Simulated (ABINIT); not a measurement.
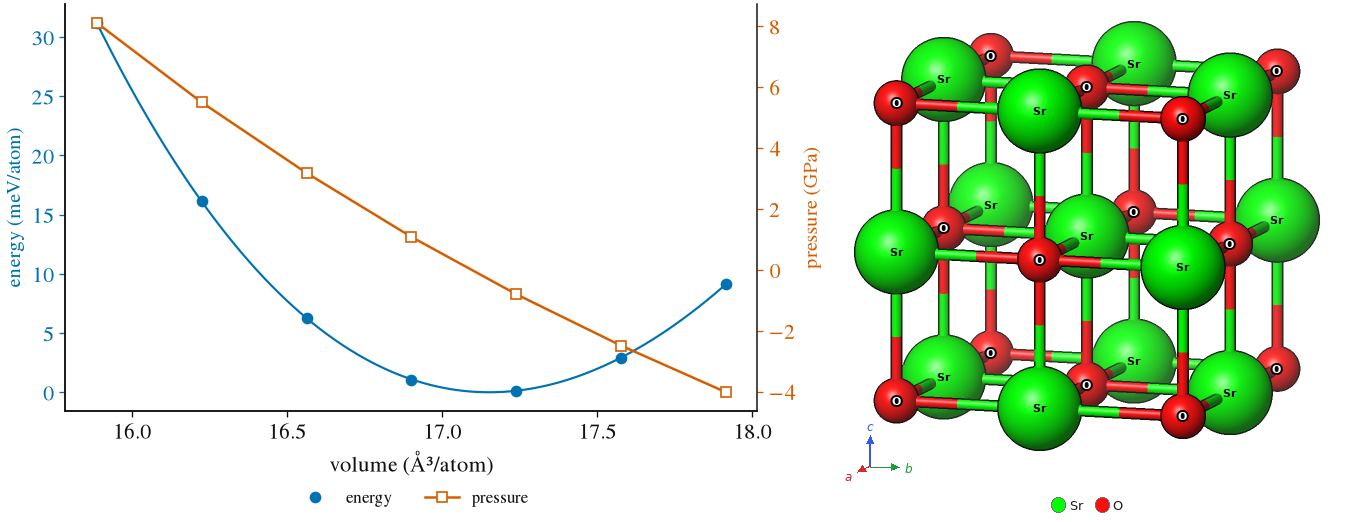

Caption: Energy and pressure against volume for SrO, space group Fm-3m (No. 225). The conventional cell is drawn beside the plot.

A third-order Birch–Murnaghan fit gives V0 = 17.15 Å³/atom, B0 = 93.2 GPa and B′ = 4.5. The energy is 31.20 meV/atom at volume 15.89 Å³/atom and 9.12 meV/atom at 17.92 Å³/atom; the lowest computed point is at volume 17.24 Å³/atom (0.14 meV/atom). The pressure falls from 8.11 GPa at volume 15.89 Å³/atom to −4.02 GPa at 17.92 Å³/atom, and changes sign near 17.10 Å³/atom.

Method: plane-wave DFT, no spin polarisation; energies at scaled volumes of the given cell, shape and fractions fixed, counted from the fit's minimum, third-order Birch-Murnaghan fit (ABINIT 10.8.3). Level: r2SCAN.

- k mesh: 9×9×9
- occupations: Fermi–Dirac
- smearing width: 0.05 eV
- potentials: JTH PAW PBE v2.0
- wave cutoff: 761.9 eV
- program settings: ecut fine grid 1360.57 eV

Cell as given: a = 3.629 Å, b = 3.629 Å, c = 3.629 Å, α = 60.00°, β = 60.00°, γ = 60.00°; 2 atoms.

Limits of the calculation: pressures at fixed basis lie under the slope of the energies.

Run time: the r2SCAN equation of state behind this (2 atoms in its input) took 15 min on one thread of Arm Neoverse N1. The command was `abinit run.abi > log 2>&1`. The host was shared, so the time is rough.
